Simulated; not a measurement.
# Run report: Sr3Sc, single-point calculation

Sr3Sc (4 atoms in the cell), computed with DFT PBE, scalar-relativistic, plane waves, PAW, spin-polarised.

The structure derives from a Materials Project entry. Figures and captions count atoms from 1; the log counts them from 0 in places.

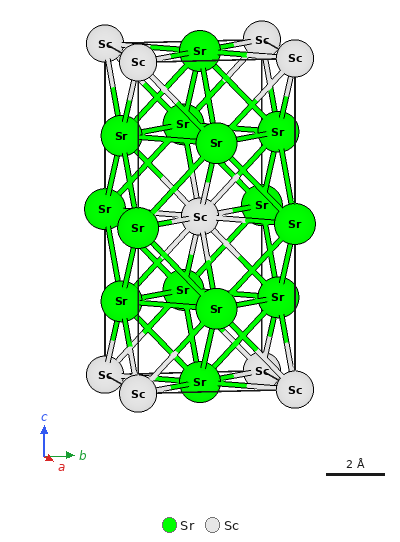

**Figure 1.** The structure (ball-and-stick view of the cell 2 times as large as that of the calculation, set on its symmetry axes, seen slightly off an axis). Near neighbours in the crystal (not all of them lie inside the picture): Sr has 4 Sc at 3.93 to 4.01 Å and 8 Sr at 3.93 to 4.01 Å; Sc has 12 Sr at 3.93 to 4.01 Å.

The input
```yaml
crystal:
  lattice:
    - [-2.781317, 2.781317, 5.78673]
    - [2.781317, -2.781317, 5.78673]
    - [2.781317, 2.781317, -5.78673]
  atoms:
    - { symbol: Sr, position: [0.75, 0.25, 0.5] }
    - { symbol: Sr, position: [0.25, 0.75, 0.5] }
    - { symbol: Sr, position: [0.5, 0.5, 0.0] }
    - { symbol: Sc, position: [0.0, 0.0, 0.0], spin: 0.6 }
basis:
  ecutwfc: 420
kpoints:
  mp_grid: { grid: [10, 10, 10] }
hamiltonian:
  xc: pbe
scf:
  occupations: { method: gaussian, width: 0.1 }
output:
  forces: true
  stress: true
  eigenvalues: true
  populations: true
  write_density: true
  write_potential: true
  elf: true
  volumetric_format: npy
magnetization:
  spin_polarized: true
```

Machine: 1 thread of Arm Neoverse V1, 24 GiB of memory available, shared host.

Launch command:
```bash
dft run input.yaml --threads 1 --pin off --max-ram 2560MiB --backend cpu --events-out ev --progress --plain --runs-dir out
```

The program's output
```
Engine: dft, aarch64-unknown-linux-gnu
Pseudopotentials: kind: paw
Pseudopotential: Sr, paw, valence charge 10, recommended cutoff 420 eV (normal), Sr.paw
Pseudopotential: Sc, paw, valence charge 11, recommended cutoff 420 eV (normal), Sc.paw
Functional definition: PBE
  parameter kappa = 0.804
  parameter beta = 0.06672455060314922
  exchange = pbe_x(kappa = kappa, mu = beta*pi^2/3)
  correlation = pbe_c(beta = beta)
Crystal: 4 atoms, lattice volume = 179.058 Å³
Basis set: ecut = 420 eV, 3523 PW (Γ), exchange–correlation on 96×96×96 points (8 copies of the dense FFT grid, shifted against one another)
Bands: 25, of which v1, the nominal top of the filled ones, is band 21 counted from 1 (20 counted from 0)
Symmetry: 16 space group operations
Space group: I4/mmm (ITA 139), of the structure as read, at distance tolerance 5.6e-5 Å
Magnetic group: BNS 139.531 (UNI 1191), of the structure as read, at distance tolerance 5.6e-5 Å
k-points: 102 of 1000
Non-local potential: Sr, projectors of the file, l = 0: 3, l = 1: 2, l = 2: 2
Non-local potential: Sc, projectors of the file, l = 0: 3, l = 1: 2, l = 2: 3, l = 3: 1
PAW form: soft (Blöchl's): semilocal exchange-correlation on the pseudo side does not see the compensation charge
PAW one-centre angular grid: Sr, 110 points (default); XC on 64 Gauss nodes
PAW one-centre angular grid: Sc, 590 points (default); XC on 64 Gauss nodes
Initial density: superposition of atomic densities (chi_scale 0.1, normalization cell)
Starting moments: Σ|m| = 0.6 μB on 1 of 4 sites
Initial wavefunctions: pseudopotential atomic-orbital guess
Functional: x = pbe(κ = 0.804, μ = 0.2195149727645171), c = pbe(β = 0.06672455060314922)
iter 1 solved again at ethr=1.20e-3 eV; its pass at ethr=3.10e-3 eV (dr2=4.93e-1 eV) is discarded
SCF iter   1: F=—  HF=-12767.367510 eV  |F-HF|=—  |Δ(HF+E_count)|=         —  Δρ=1.05e-2 (↑1.05e-2 ↓3.45e-3)  dr2=4.95e-1  dr2_m=4.30e-2  M=0.462 μB ∫|m|=0.469 μB  β_m=0.30  ethr=1.20e-3  ⟨swp⟩=1.0  Hψ=34279  notcnv=0
Mixer restart at iter 1: flushing history
preconditioner: auto → Kerker (q_TF=auto, 2.134 Å⁻¹)  [metal: Δε(μ)=0.001 eV  Ē_g=1.706 eV  σ=0.100 eV  W_gap=0.01  n_scr=30 (ndim 8)  ℏωp=8.3 eV  f_vac=0.000  D(μ)=10.17/eV (n_scr^D=104)]
spin=Collinear: Kerker preconditioning applied to the charge; magnetization (m = ρ↑ − ρ↓) channel mixes plain (no charge-response kernel on spin).
SCF iter   2: F=—  HF=-12767.321894 eV  |F-HF|=—  |Δ(HF+E_count)|=   4.56e-2  Δρ=5.72e-3 (↑5.72e-3 ↓3.37e-3)  dr2=1.37e-1  dr2_m=1.77e-2  M=0.488 μB ∫|m|=0.501 μB  β_m=0.46  ethr=1.20e-3  ⟨swp⟩=3.1  Hψ=7501  notcnv=0
SCF iter   3: F=—  HF=-12767.303896 eV  |F-HF|=—  |Δ(HF+E_count)|=   1.80e-2  Δρ=2.08e-3 (↑1.77e-3 ↓2.08e-3)  dr2=4.26e-2  dr2_m=9.81e-4  M=0.610 μB ∫|m|=0.621 μB  β_m=0.73  ethr=3.35e-4  ⟨swp⟩=2.7  Hψ=7096  notcnv=0  defer=1
SCF iter   4: F=—  HF=-12767.325761 eV  |F-HF|=—  |Δ(HF+E_count)|=   2.19e-2  Δρ=9.72e-4 (↑9.72e-4 ↓8.33e-4)  dr2=3.51e-3  dr2_m=9.73e-4  M=0.839 μB ∫|m|=0.845 μB  β_m=0.87  ethr=1.04e-4  ⟨swp⟩=2.1  Hψ=7114  notcnv=0
SCF iter   5: F=—  HF=-12767.328463 eV  |F-HF|=—  |Δ(HF+E_count)|=   2.70e-3  Δρ=5.08e-4 (↑5.08e-4 ↓2.59e-4)  dr2=4.05e-4  dr2_m=2.15e-4  M=0.990 μB ∫|m|=0.997 μB  β_m=0.93  ethr=8.56e-6  ⟨swp⟩=2.0  Hψ=6357  notcnv=0
SCF iter   6: F=—  HF=-12767.329108 eV  |F-HF|=—  |Δ(HF+E_count)|=   6.45e-4  Δρ=1.98e-4 (↑1.98e-4 ↓8.09e-5)  dr2=1.03e-4  dr2_m=2.63e-5  M=1.047 μB ∫|m|=1.058 μB  β_m=0.97  ethr=9.88e-7  ⟨swp⟩=2.5  Hψ=9193  notcnv=0
SCF iter   7: F=—  HF=-12767.329234 eV  |F-HF|=—  |Δ(HF+E_count)|=   1.26e-4  Δρ=7.73e-5 (↑7.73e-5 ↓3.42e-5)  dr2=1.32e-5  dr2_m=4.35e-6  M=1.065 μB ∫|m|=1.079 μB  β_m=0.98  ethr=2.52e-7  ⟨swp⟩=2.4  Hψ=6884  notcnv=0
SCF iter   8: F=—  HF=-12767.329256 eV  |F-HF|=—  |Δ(HF+E_count)|=   2.20e-5  Δρ=3.05e-5 (↑3.05e-5 ↓8.29e-6)  dr2=3.12e-6  dr2_m=4.53e-7  M=1.077 μB ∫|m|=1.093 μB  β_m=0.99  ethr=3.23e-8  ⟨swp⟩=3.0  Hψ=10362  notcnv=0
SCF iter   9: F=—  HF=-12767.329258 eV  |F-HF|=—  |Δ(HF+E_count)|=   2.01e-6  Δρ=6.47e-6 (↑6.47e-6 ↓3.24e-6)  dr2=6.96e-8  dr2_m=3.14e-8  M=1.076 μB ∫|m|=1.092 μB  β_m=1.00  ethr=7.61e-9  ⟨swp⟩=2.1  Hψ=8564  notcnv=0
SCF iter  10: F=—  HF=-12767.329258 eV  |F-HF|=—  |Δ(HF+E_count)|=   3.25e-7  Δρ=2.24e-6 (↑2.24e-6 ↓1.14e-6)  dr2=5.70e-9  dr2_m=4.23e-9  M=1.076 μB ∫|m|=1.092 μB  β_m=1.00  ethr=1.70e-10  ⟨swp⟩=3.1  Hψ=10550  notcnv=0
SCF iter  11: F=—  HF=-12767.329258 eV  |F-HF|=—  |Δ(HF+E_count)|=   4.39e-8  Δρ=8.32e-7 (↑8.32e-7 ↓5.49e-7)  dr2=3.91e-9  dr2_m=4.43e-10  M=1.076 μB ∫|m|=1.092 μB  β_m=1.00  ethr=1.39e-11  ⟨swp⟩=3.0  Hψ=10527  notcnv=0
SCF iter  12: F=-12767.329258 eV  HF=-12767.329258 eV  |F-HF|=8.73e-11  |Δ(HF+E_count)|=   6.07e-9  Δρ=3.67e-7 (↑3.67e-7 ↓2.31e-7)  dr2=6.48e-10  dr2_m=1.07e-10  M=1.076 μB ∫|m|=1.092 μB  ethr=9.54e-12  ⟨swp⟩=9.6  Hψ=34684  notcnv=0
SCF 1 converged in 12 iterations: F = -12767.329258 eV  dr2 = 6.48e-10
  greatest PAW one-centre occupation: 0.998 electrons in one spin orbital (limit 2), on the Sc atom at site 3 (counted from 0), in its partial waves of l = 0
```

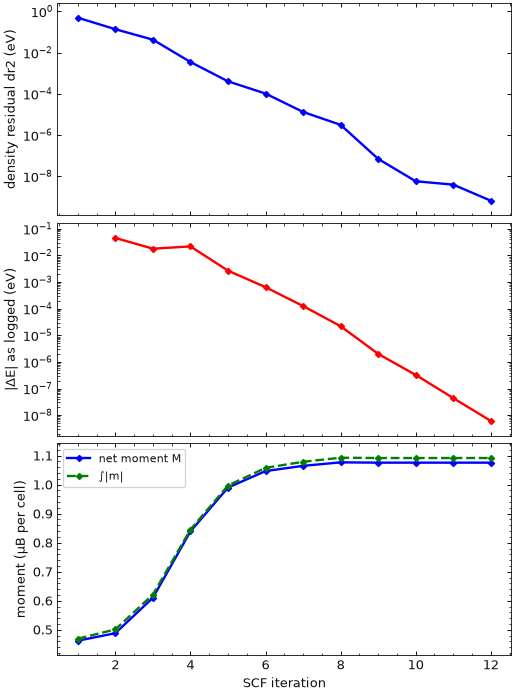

**Figure 2.** Convergence of the self-consistent field: density residual dr2, size of the energy change and magnetic moment against the SCF iteration. The residual falls at every step. The net moment goes from 0.5 to 1.1 μB per cell.

```
the search or the solves at the SCF's close seem to have found levels that the self-consistency loop had missed (the run counts 5). By its estimate they hold under 1e-12 electrons; where the run keeps them, the occupations were computed again with them
SCF converged after 12 iterations
Magnetization: 1.0761 μB (21.0381 up, 19.9619 down)
Absolute magnetization: 1.0924 μB (∫|ρ↑−ρ↓|, with the PAW one-centre terms)
Spin contamination: 0.0153 ħ² per cell (⟨S²⟩ above its minimum at these occupations)
Per-site moments (μB) at R_I (Å): [(0.06514262995968499, 1.6225176918467752), (0.06514262995968496, 1.6225176918467752), (0.058745803879571165, 1.6225176918467754), (0.5358191205408298, 1.6225176918467754)]
Free energy (F): -12767.329258 eV
Harris-Foulkes:  -12767.329258 eV  (|F-HF|=8.73e-11)
Internal energy: -12767.281906 eV  (E = F + TS)
E sigma→0 (E₀):  -12767.305582 eV
Entropy (-TS):   -0.047352 eV (-11.838 meV/atom)
Fermi energy:    5.962269 eV
--- Per-component energies (eV) ---
  E_band       = -585.378035
  E_kinetic    = 984.940147
  E_local      = -3229.825695  (includes V_loc(G=0)·N_el)
  E_nonlocal   = 692.486690
  E_hartree    = 905.750905
  E_xc         = -617.578416
  E_vxc        = -606.325298  (∫ρ·V_xc dr)
  E_paw        = -9039.679797  (= ΣΔE_a)
  E_vpaw       = -238.156422  (= ΣTr[D̂ρ^β])
  E_aug_tail   = 0.000007  (compensation charges beyond the density's cutoff)
  E_ewald      = -2463.375747
  E_smearing   = -0.047352  (= −TS)
  E_closure    = -0.000000  (closes the sum)
  Σ components = -12767.329258   (vs F -12767.329258, Δ=0.00e0)
--- Forces (eV/Å), atoms counted from 1 ---
  atom   1  Sr     0.00000000    -0.00000000    -0.00000000
  atom   2  Sr    -0.00000000     0.00000000     0.00000000
  atom   3  Sr     0.00000000     0.00000000     0.00000000
  atom   4  Sc    -0.00000000     0.00000000     0.00000000
  max |Σ_I F_I| component: 3.47e-18 eV/Å
--- Stress (GPa, compression-positive) ---
        0.072085       0.000000       0.000000
        0.000000       0.072085      -0.000000
        0.000000      -0.000000      -0.177049
  P = ⅓ Tr σ = -0.0110 GPa (-0.110 kbar)
--- Band table (eV; the first three rows and the last of 204) ---
  k-point 0 ↑: bands = ["-44.8362", "-30.1725", "-30.1397", "-30.1225", "-23.4397", "-23.4397", "-23.4221", "-12.3234", "-12.2688", "-12.2688", "-12.1732", "-12.1732", "-12.1115", "-12.0582", "-12.0435", "-12.0435", "1.9358", "5.0339", "5.6614", "5.7794", "5.8881", "6.1529", "6.1529", "6.5010", "6.5010"]
  k-point 1 ↑: bands = ["-44.8361", "-30.1713", "-30.1395", "-30.1238", "-23.4398", "-23.4397", "-23.4221", "-12.3288", "-12.2613", "-12.2474", "-12.1858", "-12.1757", "-12.1020", "-12.0654", "-12.0608", "-12.0412", "2.0617", "5.1409", "5.6780", "5.7992", "5.9208", "6.0163", "6.1163", "6.2123", "6.5753"]
  k-point 2 ↑: bands = ["-44.8361", "-30.1684", "-30.1389", "-30.1273", "-23.4398", "-23.4398", "-23.4220", "-12.3421", "-12.2407", "-12.2104", "-12.1910", "-12.1873", "-12.1168", "-12.0846", "-12.0692", "-12.0362", "2.4259", "5.4302", "5.4908", "5.6618", "5.7358", "5.8680", "5.9643", "6.2780", "6.7312"]
  k-point 101 ↓: bands = ["-44.4860", "-30.1428", "-30.1297", "-30.1015", "-23.1041", "-23.1041", "-23.0270", "-12.2826", "-12.2826", "-12.2040", "-12.1340", "-12.0975", "-12.0975", "-12.0759", "-12.0406", "-12.0406", "3.4055", "3.5322", "5.1591", "5.3320", "6.1275", "6.1275", "6.4884", "7.1503", "7.2725"]
--- Löwdin populations: 4 sites ---
  site symbol       q [e]    m [muB]
     0     Sr      9.3245    -0.0032
     1     Sr      9.3245    -0.0032
     2     Sr      9.3332    -0.0007
     3     Sc     11.3362     0.6698
  spilling = 0.041015 (of n_electrons = 41.000000)
```

File populations.tsv
```
# site	symbol	l	j	q_up	q_dn
# orbitals = lowdin
# n_electrons = 41.000000
# spilling = 0.041015
0	Sr	0_4S	-	0.993853	0.993745
0	Sr	0_5S	-	0.669822	0.673565
0	Sr	1_4P	-	2.996950	2.996564
1	Sr	0_4S	-	0.993853	0.993745
1	Sr	0_5S	-	0.669822	0.673565
1	Sr	1_4P	-	2.996950	2.996564
2	Sr	0_4S	-	0.994098	0.993966
2	Sr	0_5S	-	0.675500	0.676566
2	Sr	1_4P	-	2.996663	2.996407
3	Sc	0_3S	-	0.997871	0.997831
3	Sc	0_4S	-	0.787672	0.762080
3	Sc	1_3P	-	2.999487	2.999483
3	Sc	2_3D	-	1.217946	0.573832
```

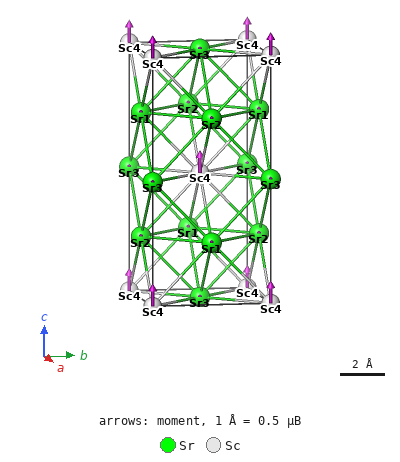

**Figure 3.** Magnetic moments of the sites as pink arrows (ball-and-stick view of the cell 2 times as large as that of the calculation, set on its symmetry axes, seen slightly off an axis; atoms are numbered from 1 in the order of the input); small moments hardly show. The run is collinear, so the axis drawn is arbitrary. Site moments: Sc4 (0.54 μB); Sr1, Sr2 (0.07 μB); Sr3 (0.06 μB). They are counted near the atoms and needn't add up to the moment of the cell.

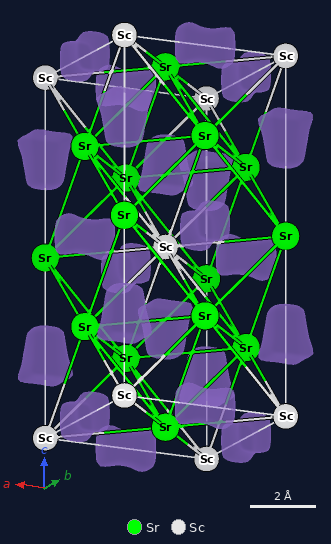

**Figure 4.** Isosurface of the ELF at 0.6 (purple), seen at an oblique angle. Only the valence region is drawn (cores and ρ < 0.01 e/Å³ removed). Sticks mark near contacts. The outline is the cell set on symmetry axes. Values along the shortest contacts: Sr–Sr (3.93 Å): the ELF is about 0.15 at the midpoint; no shared electron pair. Sr–Sc (3.93 Å): the ELF is about 0.25 at the midpoint; no localised pair between them. Core electrons are frozen (PAW), so the fields are smoothed inside the atomic spheres.

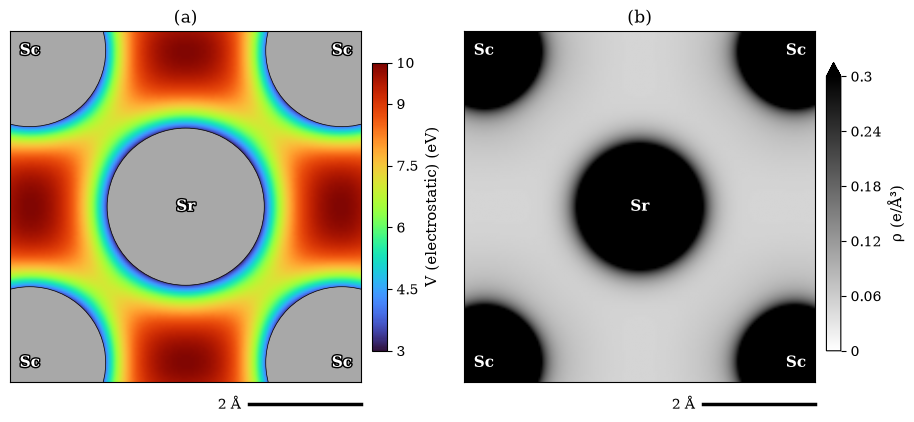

**Figure 5.** (a) electrostatic potential energy of an electron; (b) valence electron density on the (001) plane of the conventional cell. Grey discs, where drawn, cover atomic cores. Atoms in the plane: Sr and Sc. Sr–Sc (3.93 Å): ρ is about 0.06 e/Å³ halfway. Away from the nuclei the density in this plane falls to 0.05 e/Å³ at its lowest. Outside the cores the potential energy rises away from the atoms and is highest about 2.8 Å from the nearest atoms; outside the discs it spans about 7 eV, and its zero is arbitrary.

Key numbers

- outcome: converged
- space group (tolerance 0.01 Å): I4/mmm (139)
- electrons treated: 41
- free energy: −12767.3293 eV
- Fermi energy: 5.962 eV
- gap on the k-point mesh: none (metallic)
- net moment of the cell: 1.08 μB
- integrated absolute moment: 1.09 μB
- pressure: −0.01 GPa
- largest force (length of the vector): under 0.001 eV/Å
- wall time: 85 s
- peak memory: 0.9 GiB
